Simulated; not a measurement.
# SiCl (doublet): the correlation ladder, cc-pVDZ, part 2 of 2

Gaussian basis; cc-pVDZ, core rule «outside noble gas», up to 10 orbitals frozen. The steps go on from the part before.

### Step 11. CCSDTQ on UHF

in.yaml

```yaml
crystal:
  periodic: [false, false, false]
  atoms:
    - {symbol: Si, position_ang: [0.000000, 0.000000, 0.000000]}
    - {symbol: Cl, position_ang: [0.000000, 0.000000, 2.057900]}
basis:
  gaussian: {orbitals: cc-pVDZ}
magnetization: {spin_polarized: true, initial_magnetization: 1}
correlation: {method: ccsdtq, electrons: outside_noble_gas}
```

Run with:

```bash
$ dft run in.yaml --threads 2 --pin off --events-out ev --progress --plain --max-ram 24576MiB --backend cuda --devices 0, --max-vram 18GiB
```

The log of the run:

```text
Functional definition: HF
  name "HF"
  cite "Fock, Z. Phys. 61, 126 (1930) doi:10.1007/BF01340294"
  parent pbe
  exchange = exact_x
  correlation = 0
672 factors; integrals over basis functions are off by at most 1.2e-7 eV
mean field evaluation 1: about -20365.0654 eV, gradient 7.7e0 eV
mean field evaluation 2: about -20365.0685 eV, gradient 7.8e0 eV
mean field evaluation 4: about -20365.6456 eV, gradient 1.1e0 eV
mean field evaluation 8: about -20365.6710 eV, gradient 9.8e-4 eV
mean field evaluation 16: about -20365.6660 eV, gradient 1.4e-1 eV
mean field evaluation 32: about -20365.6669 eV, gradient 2.0e-1 eV
mean field -20365.67101339 eV, -748.4246053944 hartree, gradient 2.0e-6 eV, S^2 0.768601; 4 other end points of the search recorded, 0 dependent functions left out
10 core orbitals not correlated: weight in the atoms' cores, before any rotation towards them, 1.000 or more for the frozen orbitals, at most 0.000 for the correlated occupied ones
reference -20365.67101339 eV, -748.4246053944 hartree; 6, 5 occupied and 20, 21 virtual orbitals, 672 factors
second order -5.24344889 eV of doubles, -0.00000000 eV of singles
cycle   1  -5.73269711 eV  change   -4.9e-1 eV  update   8.0e-2
cycle   2  -6.03232895 eV  change   -3.0e-1 eV  update   3.9e-2
cycle   3  -6.18206504 eV  change   -1.5e-1 eV  update   2.6e-2
cycle   4  -6.16590137 eV  change    1.6e-2 eV  update   7.5e-3
cycle   5  -6.17018103 eV  change   -4.3e-3 eV  update   4.9e-3
cycle   6  -6.17412697 eV  change   -3.9e-3 eV  update   2.4e-3
cycle   7  -6.17342139 eV  change    7.1e-4 eV  update   1.1e-3
cycle   8  -6.17281918 eV  change    6.0e-4 eV  update   6.7e-4
cycle   9  -6.17305009 eV  change   -2.3e-4 eV  update   4.9e-4
cycle  10  -6.17319985 eV  change   -1.5e-4 eV  update   1.9e-4
cycle  11  -6.17321366 eV  change   -1.4e-5 eV  update   9.2e-5
cycle  12  -6.17324009 eV  change   -2.6e-5 eV  update   7.6e-5
cycle  13  -6.17320887 eV  change    3.1e-5 eV  update   3.0e-5
cycle  14  -6.17320520 eV  change    3.7e-6 eV  update   1.1e-5
cycle  15  -6.17321076 eV  change   -5.6e-6 eV  update   5.5e-6
cycle  16  -6.17321362 eV  change   -2.9e-6 eV  update   3.6e-6
cycle  17  -6.17321539 eV  change   -1.8e-6 eV  update   1.5e-6
cycle  18  -6.17321550 eV  change   -1.2e-7 eV  update   8.4e-7
Total energy: -20371.84422889 eV, -748.6514668798 hartree
```

Wall time 46 s (1 × H100 (card shared with other runs) with 2 threads of AMD EPYC 7R13, shared host); peak host memory 0.88 GiB.

From the report: ⟨S²⟩ of the determinant 0.769 (pure doublet: 0.75); correlation -6.1732 eV; T1 0.018; largest double amplitude 0.09.

### Step 12. CASSCF and MRCISD+Q, 11 electrons in 8 orbitals

in.yaml

```yaml
crystal:
  periodic: [false, false, false]
  atoms:
    - {symbol: Si, position_ang: [0.000000, 0.000000, 0.000000]}
    - {symbol: Cl, position_ang: [0.000000, 0.000000, 2.057900]}
basis:
  gaussian: {orbitals: cc-pVDZ}
magnetization: {spin_polarized: false, initial_magnetization: 1}
correlation: {method: fic_mrcisd_q, electrons: outside_noble_gas, active_space: {window: {electrons: 11, orbitals: 8}, shells: [{species: Cl, l: s, shell: 3}, {species: Cl, l: p, shell: 3}, {species: Si, l: s, shell: 3}, {species: Si, l: p, shell: 3}]}}
```

Run with:

```bash
$ dft run in.yaml --threads 1 --pin off --events-out ev --progress --plain --max-ram 4096MiB --backend cpu
```

The log of the run:

```text
Functional definition: HF
  name "HF"
  cite "Fock, Z. Phys. 61, 126 (1930) doi:10.1007/BF01340294"
  parent pbe
  exchange = exact_x
  correlation = 0
672 factors; integrals over basis functions are off by at most 1.2e-7 eV
mean field evaluation 1: about -20365.0500 eV, gradient 1.0e1 eV
mean field evaluation 2: about -20365.0532 eV, gradient 1.0e1 eV
mean field evaluation 4: about -20365.5435 eV, gradient 9.5e-1 eV
mean field evaluation 8: about -20365.5508 eV, gradient 4.5e-4 eV
mean field evaluation 16: about -20365.5508 eV, gradient 1.3e-6 eV
mean field -20365.55075445 eV, -748.4201859598 hartree, gradient 1.4e-6 eV, S^2 0.750000; 2 other end points of the search recorded, 0 dependent functions left out
reference -20365.55075445 eV, -748.4201859598 hartree; 16, 15 occupied and 20, 21 virtual orbitals, 672 factors
state -20366.43117636 eV, -748.4525408682 hartree
contracted CI cycle   1: correlation 0.00000000 eV, 0.0000000000 hartree, residual 1.80e1 eV
contracted CI cycle   2: correlation -4.77754823 eV, -0.1755716591 hartree, residual 3.27e0 eV
contracted CI cycle   3: correlation -4.95018669 eV, -0.1819160055 hartree, residual 6.96e-1 eV
contracted CI cycle   4: correlation -4.95855029 eV, -0.1822233621 hartree, residual 1.55e-1 eV
contracted CI cycle   5: correlation -4.95894284 eV, -0.1822377880 hartree, residual 3.52e-2 eV
contracted CI cycle   6: correlation -4.95896378 eV, -0.1822385575 hartree, residual 7.98e-3 eV
contracted CI cycle   7: correlation -4.95896493 eV, -0.1822386000 hartree, residual 1.95e-3 eV
contracted CI cycle   8: correlation -4.95896500 eV, -0.1822386023 hartree, residual 4.43e-4 eV
state -20366.43117636 eV, -748.4525408682 hartree; corrected -20371.81935022 eV, -748.6505526054 hartree
Total energy: -20371.81935022 eV, -748.6505526054 hartree
Checks for a lower state left out: starts, orbital_swaps
```

Run time: 2.1 s. Hardware: 1 thread of AMD EPYC 7R13, shared host.

From the report: 392 determinants; active occupations 2.00, 2.00, 1.99, 1.98, 1.95, 1.00, 0.06, 0.02.

### Step 13. CASSCF and MRCISD+Q(relaxed), 11 electrons in 8 orbitals

in.yaml

```yaml
crystal:
  periodic: [false, false, false]
  atoms:
    - {symbol: Si, position_ang: [0.000000, 0.000000, 0.000000]}
    - {symbol: Cl, position_ang: [0.000000, 0.000000, 2.057900]}
basis:
  gaussian: {orbitals: cc-pVDZ}
magnetization: {spin_polarized: false, initial_magnetization: 1}
correlation: {method: fic_mrcisd_q_relaxed, electrons: outside_noble_gas, active_space: {window: {electrons: 11, orbitals: 8}, shells: [{species: Cl, l: s, shell: 3}, {species: Cl, l: p, shell: 3}, {species: Si, l: s, shell: 3}, {species: Si, l: p, shell: 3}]}}
```

Launched as before.

The log of the run:

```text
Functional definition: HF
  name "HF"
  cite "Fock, Z. Phys. 61, 126 (1930) doi:10.1007/BF01340294"
  parent pbe
  exchange = exact_x
  correlation = 0
672 factors; integrals over basis functions are off by at most 1.2e-7 eV
mean field evaluation 1: about -20365.0500 eV, gradient 1.0e1 eV
mean field evaluation 2: about -20365.0532 eV, gradient 1.0e1 eV
mean field evaluation 4: about -20365.5435 eV, gradient 9.5e-1 eV
mean field evaluation 8: about -20365.5508 eV, gradient 4.5e-4 eV
mean field evaluation 16: about -20365.5508 eV, gradient 1.3e-6 eV
mean field -20365.55075445 eV, -748.4201859598 hartree, gradient 1.4e-6 eV, S^2 0.750000; 2 other end points of the search recorded, 0 dependent functions left out
reference -20365.55075445 eV, -748.4201859598 hartree; 16, 15 occupied and 20, 21 virtual orbitals, 672 factors
state -20366.43117636 eV, -748.4525408682 hartree
contracted CI cycle   1: correlation 0.00000000 eV, 0.0000000000 hartree, residual 1.80e1 eV
contracted CI cycle   2: correlation -4.77754823 eV, -0.1755716591 hartree, residual 3.37e0 eV
contracted CI cycle   3: correlation -4.95952035 eV, -0.1822590113 hartree, residual 9.24e-1 eV
contracted CI cycle   4: correlation -4.97413448 eV, -0.1827960707 hartree, residual 3.04e-1 eV
contracted CI cycle   5: correlation -4.97588263 eV, -0.1828603140 hartree, residual 9.85e-2 eV
contracted CI cycle   6: correlation -4.97607322 eV, -0.1828673180 hartree, residual 4.17e-2 eV
contracted CI cycle   7: correlation -4.97610780 eV, -0.1828685887 hartree, residual 1.97e-2 eV
contracted CI cycle   8: correlation -4.97611422 eV, -0.1828688248 hartree, residual 7.92e-3 eV
contracted CI cycle   9: correlation -4.97611538 eV, -0.1828688672 hartree, residual 2.99e-3 eV
contracted CI cycle  10: correlation -4.97611555 eV, -0.1828688734 hartree, residual 1.17e-3 eV
state -20366.43117636 eV, -748.4525408682 hartree; corrected -20371.84237842 eV, -748.6513988764 hartree
Total energy: -20371.84237842 eV, -748.6513988764 hartree
Checks for a lower state left out: starts, orbital_swaps
```

Run time: 2.5 s. Hardware: 1 thread of AMD EPYC 7R13, shared host.

From the report: 392 determinants; active occupations 2.00, 2.00, 1.99, 1.98, 1.95, 1.00, 0.06, 0.02.

### Step 14. CASSCF and NEVPT2, 11 electrons in 8 orbitals

in.yaml

```yaml
crystal:
  periodic: [false, false, false]
  atoms:
    - {symbol: Si, position_ang: [0.000000, 0.000000, 0.000000]}
    - {symbol: Cl, position_ang: [0.000000, 0.000000, 2.057900]}
basis:
  gaussian: {orbitals: cc-pVDZ}
magnetization: {spin_polarized: false, initial_magnetization: 1}
correlation: {method: sc_nevpt2, electrons: outside_noble_gas, active_space: {window: {electrons: 11, orbitals: 8}, shells: [{species: Cl, l: s, shell: 3}, {species: Cl, l: p, shell: 3}, {species: Si, l: s, shell: 3}, {species: Si, l: p, shell: 3}]}}
```

Launched as before.

The log of the run:

```text
Functional definition: HF
  name "HF"
  cite "Fock, Z. Phys. 61, 126 (1930) doi:10.1007/BF01340294"
  parent pbe
  exchange = exact_x
  correlation = 0
672 factors; integrals over basis functions are off by at most 1.2e-7 eV
mean field evaluation 1: about -20365.0500 eV, gradient 1.0e1 eV
mean field evaluation 2: about -20365.0532 eV, gradient 1.0e1 eV
mean field evaluation 4: about -20365.5435 eV, gradient 9.5e-1 eV
mean field evaluation 8: about -20365.5508 eV, gradient 4.5e-4 eV
mean field evaluation 16: about -20365.5508 eV, gradient 1.3e-6 eV
mean field -20365.55075445 eV, -748.4201859598 hartree, gradient 1.4e-6 eV, S^2 0.750000; 2 other end points of the search recorded, 0 dependent functions left out
reference -20365.55075445 eV, -748.4201859598 hartree; 16, 15 occupied and 20, 21 virtual orbitals, 672 factors
state -20366.43117636 eV, -748.4525408682 hartree
state -20366.43117636 eV, -748.4525408682 hartree; corrected -20370.67422121 eV, -748.6084698904 hartree
Total energy: -20370.67422121 eV, -748.6084698904 hartree
Checks for a lower state left out: starts, orbital_swaps
```

It took 1.4 s on 1 thread of AMD EPYC 7R13, shared host.

From the report: 392 determinants; active occupations 2.00, 2.00, 1.99, 1.98, 1.95, 1.00, 0.06, 0.02.

### Step 15. Natural occupations

Natural occupations of the CASSCF valence state about the gap (report; correlated orbitals 2 to 8): 1.997, 1.993, 1.985, 1.946, 1.003, 0.057, 0.021. The count of effectively unpaired electrons, Σ n²(2 − n)², is 1.03; a single determinant of this spin has 1.

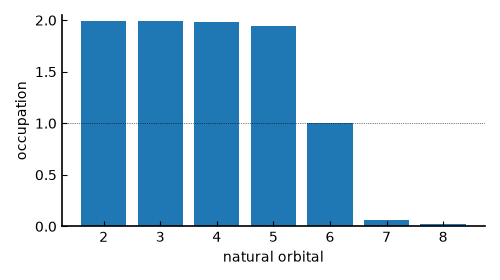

Natural occupations of the CASSCF valence state.

### Step 16. Misses and costs

The yardstick is UCCSDTQ, where the cluster series has nearly closed. Rows without a time come out of other runs: HF, MP2 and CCSD of CCSD(T), CCSDT of CCSDT(Q), CASSCF and MRCISD of the multireference runs.

Differences are taken before rounding.

```csv
method,energy from the lowest RHF (meV),from UCCSDTQ (meV),time
RHF,0.0,+6293.5,
UHF,-120.3,+6173.3,
RMP2,-5378.4,+915.1,
UMP2,-5363.7,+929.9,
CISD,-5638.4,+655.2,1.1 s
RCCSD,-6101.6,+191.9,
UCCSD,-6104.6,+189.0,
RCCSD(T),-6259.9,+33.7,0.97 s
UCCSD(T),-6259.6,+33.9,0.84 s
BCCD(T),-6260.4,+33.1,1.1 s
RCCSDT,-6280.4,+13.2,
UCCSDT,-6280.5,+13.0,
CISDTQ,-6258.0,+35.6,81 s (GPU)
RCCSDT(Q),-6292.5,+1.0,7 s
UCCSDT(Q),-6294.1,-0.6,6 s
RCCSDTQ,-6293.5,+0.1,51 s (GPU)
UCCSDTQ,-6293.5,0,46 s (GPU)
CASSCF valence,-880.5,+5413.1,
NEVPT2 valence,-5123.5,+1170.0,1.4 s
MRCISD valence,-5839.5,+454.1,
MRCISD+Q valence,-6268.7,+24.9,2.1 s
MRCISD+Q(relaxed) valence,-6291.7,+1.9,2.5 s
```

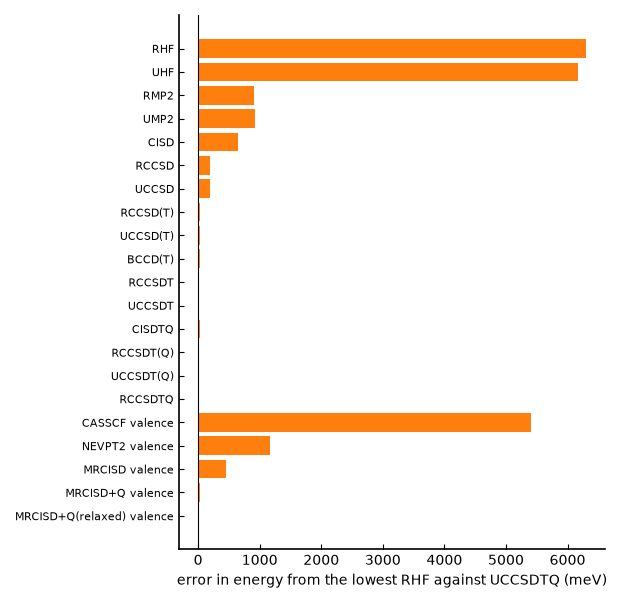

Deviations from UCCSDTQ, method by method.

Some runs used a GPU and others CPU threads alone; cost is compared among the CPU runs only.

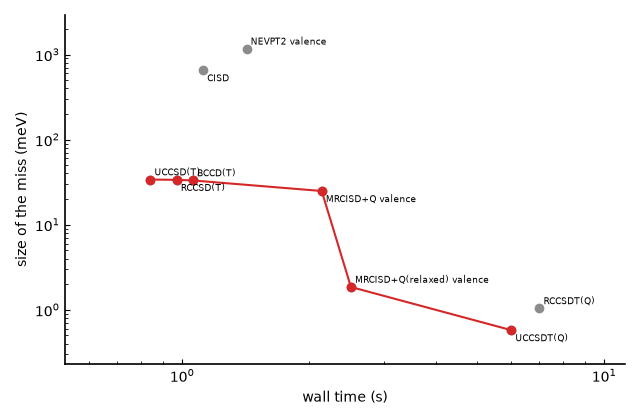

Miss against cost. Red marks the levels that no quicker level drawn beats. Times are from a shared host.

### Step 17. What came out

This closing draws on all 2 parts.

| quantity | value |
| --- | --- |
| UCCSDTQ below the RHF energy | -6.2935 eV |
| RMP2 from UCCSDTQ | +915.1 meV |
| UMP2 from UCCSDTQ | +929.9 meV |
| RCCSD from UCCSDTQ | +191.9 meV |
| RCCSD(T) from UCCSDTQ | +33.7 meV |
| UCCSD(T) from UCCSDTQ | +33.9 meV |
| RCCSDT(Q) from UCCSDTQ | +1.0 meV |
| UCCSDT(Q) from UCCSDTQ | -0.6 meV |
| NEVPT2 valence from UCCSDTQ | +1170.0 meV |
| MRCISD+Q valence from UCCSDTQ | +24.9 meV |
| MRCISD+Q(relaxed) valence from UCCSDTQ | +1.9 meV |
| levels within 1 kcal/mol (43 meV) | RCCSD(T), UCCSD(T), BCCD(T), RCCSDT, UCCSDT, CISDTQ, RCCSDT(Q), UCCSDT(Q), RCCSDTQ, MRCISD+Q valence, MRCISD+Q(relaxed) valence |
| T1 diagnostic | 0.019 |
| effectively unpaired electrons | 1.03 |

RCCSD(T) misses by +33.7 meV, 0.5 % of the correlation energy. One determinant dominates. Of the multireference levels listed MRCISD+Q(relaxed) valence comes nearest in total energy (+1.9 meV), which doesn't show that its space is the better one. These misses are within one basis, not against nature; the frozen cores of restricted and unrestricted runs differ, which can shift their rows.

For cost: UCCSDT(Q) gets within 0.6 meV in 6 s; the quickest level in the cost chart, UCCSD(T), takes 0.84 s and misses by 33.9 meV.
